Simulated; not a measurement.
# One crystal, many levels of theory: GaS (layers cut from the bulk crystal)

What gap does each level of theory give for GaS (layers cut from the bulk crystal), and in what time?

Program: an electronic-structure code. Level of theory: density functionals, hybrids and G0W0, plane waves, PAW. Results are calculated unless marked as measured.

**1. Set-up**

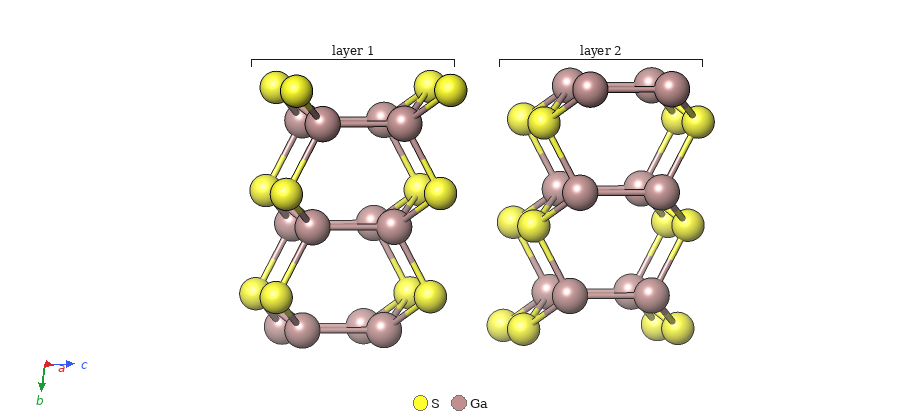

Start, viewed from the side, with the c axis across the page; sulfur yellow, gallium pink. 2×3×1 cells are drawn.

The cell holds 8 atoms: 4 S and 4 Ga. Cell: a = 3.593 Å, b = 3.593 Å, c = 47.900 Å, α = 90.0°, β = 90.0°, γ = 120.0°. It derives from GaS. Regions: layer 1, 4 atoms (2 S and 2 Ga); layer 2, 4 atoms (2 S and 2 Ga). Vacuum lies along c.

The structure was relaxed with PBE-D3(BJ). At the settings of the band run the largest force is still 0.08 eV/Å. The runs that relaxed it are not among those shown. The Coulomb interaction is cut off across the vacuum.

The logs state that the PAW files were generated under PBE.

**2. PBE on the 6×6×1 mesh**

Levels along a band path and on the mesh show where this functional puts the band edges.

This step: DFT, PBE, plane waves, PAW; PAW set soft_1.

The input, input.yaml:

```yaml
crystal:
  lattice:
    - [3.5926900727, 0.0, 0.0]
    - [-1.7963450364, 3.1113608709, 0.0]
    - [0.0, 0.0, 47.9]
  atoms:
    - { symbol: S, position: [0.6666666667, 0.3333333333, 0.3709528429] }
    - { symbol: Ga, position: [0.3333333333, 0.6666666667, 0.3937448396] }
    - { symbol: Ga, position: [0.3333333333, 0.6666666667, 0.4448805094] }
    - { symbol: S, position: [0.6666666667, 0.3333333333, 0.4675880382] }
    - { symbol: S, position: [0.3333333333, 0.6666666667, 0.5324119618] }
    - { symbol: Ga, position: [0.6666666667, 0.3333333333, 0.5551194906] }
    - { symbol: Ga, position: [0.6666666667, 0.3333333333, 0.6062551604] }
    - { symbol: S, position: [0.3333333333, 0.6666666667, 0.6290471571] }
  periodic: [true, true, false]
kpoints:
  mp_grid: { grid: [6, 6, 1] }
  band_path:
    path:
      - [0, 0, 0]
      - [0.5, 0, 0]
      - [0.3333333333333, 0.3333333333333, 0]
      - [0, 0, 0]
    npoints: 10
hamiltonian:
  xc: pbe
  pseudopotentials: { kind: paw, paw: { folder: soft_1 } }
scf:
  occupations: { method: fermi_dirac, width: 0.02 }
  n_extra_bands: 6
output:
  eigenvalues: true
  forces: true
  stress: true
  write_density: true
  write_potential: true
  elf: true
  volumetric_format: npy
```

Launch:

```bash
$ dft run input.yaml --threads 4 --pin off --max-ram 17510MiB --backend cpu --events-out ev --progress --plain --runs-dir out
```

Numbers of over 12 decimals in the logs are rounded to 6 here.

Output:

```text
scf.n_extra_bands = 6 over 38 filled bands (N_el = 76.0): the run solves 44 bands
Engine: dft, aarch64-unknown-linux-gnu
Pseudopotentials: kind: paw
Pseudopotential: S, paw, valence charge 6, recommended cutoff 420 eV (normal), soft_1/S.paw
Pseudopotential: Ga, paw, valence charge 13, recommended cutoff 420 eV (normal), soft_1/Ga.paw
Functional definition: PBE
  parameter kappa = 0.804
  parameter beta = 0.066725
  exchange = pbe_x(kappa = kappa, mu = beta*pi^2/3)
  correlation = pbe_c(beta = beta)
Crystal: 8 atoms, lattice volume = 535.434 Å³
Basis set: ecut = 420 eV, 10265 PW (Γ), exchange–correlation on 50×50×648 points (8 copies of the dense FFT grid, shifted against one another)
Bands: 44, of which v1, the nominal top of the filled ones, is band 38 counted from 1 (37 counted from 0)
Symmetry: 12 space group operations
Space group: P-3m1 (ITA 164), of the structure as read, at distance tolerance 8.1e-5 Å
k-points: 7 of 36
Non-local potential: S, projectors of the file, l = 0: 2, l = 1: 2, l = 2: 1
Non-local potential: Ga, projectors of the file, l = 0: 2, l = 1: 2, l = 2: 3, l = 3: 1
PAW form: soft (Blöchl's): semilocal exchange-correlation on the pseudo side does not see the compensation charge
PAW one-centre angular grid: S, 110 points (default); XC on 64 Gauss nodes
PAW one-centre angular grid: Ga, 590 points (default); XC on 64 Gauss nodes
Initial density: superposition of atomic densities (neutral atoms: chi_scale 0, normalization atom)
Initial wavefunctions: pseudopotential atomic-orbital guess
Functional: x = pbe(κ = 0.804, μ = 0.219515), c = pbe(β = 0.066725)
SCF iter   1: F=—  HF=-18746.404800 eV  |F-HF|=—  |Δ(HF+E_count)|=         —  Δρ=2.49e-2  dr2=3.77e0  ethr=3.10e-3  ⟨swp⟩=12.7  Hψ=1893  notcnv=0
preconditioner: auto → Resta (q_TF=auto, 1.970 Å⁻¹)  ε∞=2.1  [insulator: Δε(μ)=2.366 eV  Ē_g=13.326 eV  σ=0.020 eV  W_gap=1.00  n_scr=30 (ndim 8)  ℏωp=14.0 eV  f_vac=0.665  D(μ)=0.00/eV (n_scr^D=0)  ε∞_Penn≈2.1  vacuum switching on, ρ_ref=1.3e-2 e/Å³]
SCF iter   2: F=—  HF=-18745.588767 eV  |F-HF|=—  |Δ(HF+E_count)|=   8.16e-1  Δρ=1.31e-2  dr2=7.15e-1  ethr=3.10e-3  ⟨swp⟩=4.9  Hψ=786  notcnv=0  defer=14
SCF iter   3: F=—  HF=-18745.540934 eV  |F-HF|=—  |Δ(HF+E_count)|=   4.78e-2  Δρ=5.64e-3  dr2=1.59e-1  ethr=9.41e-4  ⟨swp⟩=4.4  Hψ=693  notcnv=0  defer=14
SCF iter   4: F=—  HF=-18745.531482 eV  |F-HF|=—  |Δ(HF+E_count)|=   9.45e-3  Δρ=1.58e-3  dr2=9.10e-3  ethr=2.09e-4  ⟨swp⟩=3.9  Hψ=755  notcnv=0  defer=14
SCF iter   5: F=—  HF=-18745.532109 eV  |F-HF|=—  |Δ(HF+E_count)|=   6.27e-4  Δρ=3.89e-4  dr2=1.49e-3  ethr=1.20e-5  ⟨swp⟩=2.7  Hψ=767  notcnv=0  defer=14
SCF iter   6: F=—  HF=-18745.531790 eV  |F-HF|=—  |Δ(HF+E_count)|=   3.19e-4  Δρ=1.80e-4  dr2=4.58e-4  ethr=1.96e-6  ⟨swp⟩=2.4  Hψ=630  notcnv=0  defer=14
SCF iter   7: F=—  HF=-18745.531861 eV  |F-HF|=—  |Δ(HF+E_count)|=   7.12e-5  Δρ=9.19e-5  dr2=1.51e-4  ethr=6.03e-7  ⟨swp⟩=3.3  Hψ=608  notcnv=0  defer=14
SCF iter   8: F=—  HF=-18745.531877 eV  |F-HF|=—  |Δ(HF+E_count)|=   1.62e-5  Δρ=3.94e-5  dr2=2.25e-5  ethr=1.98e-7  ⟨swp⟩=2.4  Hψ=455  notcnv=0  defer=14
SCF iter   9: F=—  HF=-18745.531968 eV  |F-HF|=—  |Δ(HF+E_count)|=   9.07e-5  Δρ=1.02e-5  dr2=8.29e-7  ethr=2.96e-8  ⟨swp⟩=2.7  Hψ=643  notcnv=0  defer=14
SCF iter  10: F=-18745.531969 eV  HF=-18745.531969 eV  |F-HF|=9.96e-8  |Δ(HF+E_count)|=   5.11e-7  Δρ=2.88e-6  dr2=1.00e-7  ethr=1.32e-10  ⟨swp⟩=25.3  Hψ=4050  notcnv=0
SCF 1 converged in 10 iterations: F = -18745.531969 eV  dr2 = 1.00e-7
[...]
NSCF: frozen V_eff on 31 k-points
WARN: The output density's exchange-correlation potential varies sharply where the density is thin. Do not read a vacuum level from v_tot or v_xc, or from such a field of the output density. On a cell that repeats whose density bears no net charge and no dipole along the vacuum's axis use v_es (v_loc + v_h of the components); under efield.dipole_correction with no amplitude use v_es + v_field, which holds any externa [...]
SCF converged after 10 iterations
Free energy (F): -18745.531969 eV
Harris-Foulkes:  -18745.531969 eV  (|F-HF|=9.96e-8)
Internal energy: -18745.531969 eV  (E = F + TS)
E sigma→0 (E₀):  -18745.531969 eV
Fermi energy:    -4.923617 eV
--- Per-component energies (eV) ---
  E_band       = -1219.084369
  E_kinetic    = 867.845529
  E_local      = -339626.350557  (includes V_loc(G=0)·N_el)
  E_nonlocal   = -233.491072
  E_hartree    = 169996.319997
  E_xc         = -607.602694
  E_vxc        = -552.839505  (∫ρ·V_xc dr)
  E_paw        = -10400.403814  (= ΣΔE_a)
  E_vpaw       = -1666.972560  (= ΣTr[D̂ρ^β])
  E_aug_tail   = -0.000848  (compensation charges beyond the density's cutoff)
  E_ewald      = 161258.151490
  E_smearing   = -0.000000  (= −TS)
  E_closure    = 0.000000  (closes the sum)
  Σ components = -18745.531969   (vs F -18745.531969, Δ=0.00e0)
--- Forces (eV/Å), atoms counted from 1 ---
  atom   1  S      0.00000000    -0.00000000    -0.08205148
  atom   2  Ga     0.00000000    -0.00000000    -0.06478812
  atom   3  Ga     0.00000000    -0.00000000     0.00182328
  atom   4  S      0.00000000    -0.00000000    -0.01205883
  atom   5  S     -0.00000000     0.00000000     0.01205883
  atom   6  Ga    -0.00000000     0.00000000    -0.00182328
  atom   7  Ga    -0.00000000     0.00000000     0.06478812
  atom   8  S     -0.00000000     0.00000000     0.08205148
  max |Σ_I F_I| component: 2.31e-17 eV/Å
--- 2D stress c σ (N/m, compression-positive) ---
        2.896546       0.000000       0.000000
        0.000000       2.896546       0.000000
        0.000000       0.000000       0.000000
  P = ½ c Tr σ = 2.8965 N/m
--- Band table (eV; the first three rows and the last of 7) ---
  k-point 0: bands = [... 34 lower, -6.9814, -6.9814, -6.6796, -5.9757, -3.7804, -3.4104, -2.6735, -2.5629, ... 2 higher]
  k-point 1: bands = [... 34 lower, -7.3746, -7.3232, -6.4379, -6.0030, -2.7713, -2.6500, -2.4264, -2.2783, ... 2 higher]
  k-point 2: bands = [... 34 lower, -7.9604, -7.8935, -6.7346, -6.6841, -3.6351, -3.3632, -3.1517, -2.9554, ... 2 higher]
  k-point 6: bands = [... 34 lower, -7.9202, -7.9202, -7.5326, -7.5326, -3.6715, -3.4077, -2.3837, -2.3837, ... 2 higher]
```

Wall time 9.1 s (4 threads of Arm Neoverse V2, shared host); peak memory 1 GiB.

In the SCF lines HF is the Harris–Foulkes energy and dr2 the Hartree energy of the density residual, in eV; the loop may stop once dr2 is under the threshold and the program's other checks hold. Hψ counts applications of the Hamiltonian.

Numbers from this step:

```
filled bands                    : 38
gap                             : 2.079 eV
valence top at                  : k = (0.100, 0.000, 0.000)
conduction bottom at            : M
least direct gap                : 2.195 eV
cell height                     : 47.90 Å
thickness between outer atoms   : 12.36 Å
ionisation potential (top face) : 5.947 eV
electron affinity (top face)    : 3.868 eV
```

Over mesh and path the gap is 2.079 eV, from k = (0.100, 0.000, 0.000) to k = (0.500, 0.000, 0.000). The least direct gap found is 2.195 eV, at k = Γ. On the 6×6×1 mesh alone the same run gives 2.108 eV, so that mesh misses an edge of PBE: 2.108 − 2.079 = +0.029 eV. The program's warnings for this run: xc potential rough in thin density.

**3. PBE+SOC on the 6×6×1 mesh**

This run has two-component orbitals with spin-orbit coupling.

This step: DFT, PBE with spin-orbit coupling, plane waves, PAW; PAW set soft_1.

input.yaml, as its differences from that of step 2:

```diff
@@ -19,13 +19,16 @@
     path:
-      - [0, 0, 0]
-      - [0.5, 0, 0]
-      - [0.3333333333333, 0.3333333333333, 0]
-      - [0, 0, 0]
-    npoints: 10
+      - [0.0, 0.0, 0.0]
+      - [0.5, 0.0, 0.0]
+      - [0.3333333333, 0.3333333333, 0.0]
+      - [0.1, 0.0, 0.0]
+    npoints: 1
 hamiltonian:
   xc: pbe
-  pseudopotentials: { kind: paw, paw: { folder: soft_1 } }
+  pseudopotentials: { kind: paw_fr, paw: { folder: soft_1 } }
 scf:
-  occupations: { method: fermi_dirac, width: 0.02 }
-  n_extra_bands: 6
+  occupations: { method: fixed }
+  n_extra_bands: 12
+magnetization:
+  noncollinear: true
+  spin_orbit: true
 output:
```

Output:

```text
[...]
non-collinear run that drives no moment, with spin-orbit: no starting moment large enough to seed its density (crystal.atoms[].spin), no starting occupations that ask for one, no magnetisation constraint and no magnetic field, so the semilocal B_xc is pinned to zero
Crystal: 8 atoms, lattice volume = 535.434 Å³
Basis set: ecut = 420 eV, 10265 PW (Γ), exchange–correlation on 50×50×648 points (8 copies of the dense FFT grid, shifted against one another)
Bands: 88, of which v1, the nominal top of the filled ones, is band 76 counted from 1 (75 counted from 0)
Symmetry: 12 space group operations + 12 with time reversal
[...]
k-points: 7 of 36
Projection manifold: j_resolved (fully-relativistic pseudo-atomic orbitals)
[...]
atom   4  S     -0.00000000    -0.00000000    -0.01318654
  atom   5  S      0.00000000     0.00000000     0.01318654
  atom   6  Ga    -0.00000000     0.00000000    -0.00102798
  atom   7  Ga    -0.00000000     0.00000000     0.06407549
  atom   8  S      0.00000000     0.00000000     0.08079367
  max |Σ_I F_I| component: 1.39e-17 eV/Å
--- 2D stress c σ (N/m, compression-positive) ---
        2.880004       0.000000       0.000000
        0.000000       2.880004       0.000000
        0.000000       0.000000       0.000000
  P = ½ c Tr σ = 2.8800 N/m
--- Band table (eV; the first three rows and the last of 7) ---
  k-point 0: bands = [... 72 lower, -6.6742, -6.6742, -5.9733, -5.9733, -3.7797, -3.7797, -3.4100, -3.4100, ... 8 higher]
  k-point 1: bands = [... 72 lower, -6.4366, -6.4366, -6.0020, -6.0020, -2.7707, -2.7707, -2.6498, -2.6498, ... 8 higher]
  k-point 2: bands = [... 72 lower, -6.7338, -6.7338, -6.6834, -6.6834, -3.6350, -3.6350, -3.3631, -3.3631, ... 8 higher]
  k-point 6: bands = [... 72 lower, -7.5426, -7.5426, -7.5228, -7.5228, -3.6713, -3.6713, -3.4066, -3.4066, ... 8 higher]
[key lines of the parts left out:]
SCF converged after 10 iterations
Magnetization: |M| = 0.0000 μB,  M = (+0.0000, +0.0000, +0.0000) μB
Free energy (F): -18745.874093 eV
Fermi energy:    -5.973309 eV
```

The job ended after 49 s (4 threads; peak memory 2.9 GiB).

This step gave:

- gap: 2.078 eV
- valence top at: k = (0.100, 0.000, 0.000)
- conduction bottom at: M
- least direct gap: 2.194 eV
- cell height: 47.90 Å
- thickness between outer atoms: 12.36 Å
- ionisation potential (top face): 5.946 eV
- electron affinity (top face): 3.868 eV

Over mesh and listed points the gap is 2.078 eV, from k = (0.100, 0.000, 0.000) to k = (0.500, 0.000, 0.000). The least direct gap found is 2.194 eV, at k = Γ. On the 6×6×1 mesh alone the same run gives 2.106 eV, so that mesh misses an edge of PBE+SOC: 2.106 − 2.078 = +0.028 eV. PBE+SOC against PBE: 2.078 − 2.079 = −0.001 eV, with the same mesh, set of files (read in its fully relativistic form for the spin-orbit run) and cutoff, and both edges at the same k points. The spin-orbit run sees mesh and listed points alone, so its gap is an upper bound: the coupling can move an edge off these points, and the change over the zone, its sign included where it is small, is not known. The program's warnings for this run: xc potential rough in thin density.

**4. HSE06 on the 6×6×1 mesh**

HSE06 mixes in a quarter of exact exchange at short range.

This step: DFT, HSE06, plane waves, PAW; PAW set soft_1.

input.yaml, as its differences from that of step 3:

```diff
@@ -25,17 +25,8 @@
 hamiltonian:
-  xc: pbe
-  pseudopotentials: { kind: paw_fr, paw: { folder: soft_1 } }
+  xc: hse06
+  pseudopotentials: { kind: paw, paw: { folder: soft_1 } }
 scf:
   occupations: { method: fixed }
-  n_extra_bands: 12
-magnetization:
-  noncollinear: true
-  spin_orbit: true
+  n_extra_bands: 6
 output:
   eigenvalues: true
-  forces: true
-  stress: true
-  write_density: true
-  write_potential: true
-  elf: true
-  volumetric_format: npy
```

Output:

```text
[...]
davidson cushion auto → on  (no smearing: the cushion is to keep the highest requested band from converging to the state above it; pin scf.eigensolver.cushion to override)
Crystal: 8 atoms, lattice volume = 535.434 Å³
Basis set: ecut = 420 eV, 10265 PW (Γ)
Bands: 44, of which v1, the nominal top of the filled ones, is band 38 counted from 1 (37 counted from 0)
Symmetry: 12 space group operations
[...]
k-points: 7 of 36
[...]
k-point 0: bands = [... 34 lower, -7.6725, -7.6725, -7.2911, -6.5431, -3.3554, -2.9875, -2.2568, -2.1405, ... 2 higher]
  k-point 1: bands = [... 34 lower, -8.1001, -8.0432, -7.0561, -6.5940, -2.2963, -2.1778, -2.0663, -1.8954, ... 2 higher]
  k-point 2: bands = [... 34 lower, -8.7405, -8.6670, -7.3622, -7.3172, -3.4324, -3.1461, -2.7260, -2.5110, ... 2 higher]
  k-point 6: bands = [... 34 lower, -8.7370, -8.7370, -8.2174, -8.2174, -3.5552, -3.2816, -1.8853, -1.8853, ... 2 higher]
  the weakly bound empty levels are not read free of the cell's end (exact_exchange)
[key lines of the parts left out:]
Free energy (F): -18749.887341 eV
Fermi energy:    -6.543109 eV
```

Wall time 3.1 min (4 threads); peak memory 9.4 GiB.

Numbers from this step:

```yaml
gap: 2.805 eV
valence_top_at: k = (0.100, 0.000, 0.000)
conduction_bottom_at: M
least_direct_gap: 3.188 eV
ionisation_potential_top_face: 6.528 eV
electron_affinity_top_face: 3.724 eV
exact_exchange_fraction: 0.25
```

Over mesh and listed points the gap is 2.805 eV, from k = (0.100, 0.000, 0.000) to k = (0.500, 0.000, 0.000). The least direct gap found is 3.188 eV, at k = Γ. On the 6×6×1 mesh alone the same run gives 2.819 eV, so that mesh misses an edge of HSE06: 2.819 − 2.805 = +0.014 eV. HSE06 against PBE: 2.805 − 2.079 = +0.726 eV, with the same mesh, files and cutoff, and both edges at the same k points.

[end of part 1 of 2]

[Paths, hosts, dates, memory and timing lines, banners, echoed tables and standing remarks are left out of the program output.]

[Logs are printed without paths, hosts, clocks, repeated set-up lines and the standing remarks that a program may print on its own settings, such as how far it seeks lower states.]

[Runs of the session that timed out or met a known fault of the program may be left out.]

[Cells called generated may have been cut or substituted from an entry of the Crystallography Open Database or the Materials Project.]

[Hosts, paths, dates, database ids (printed as entryN), source tags and the programs' standing remarks are cut or masked in the printed files.]
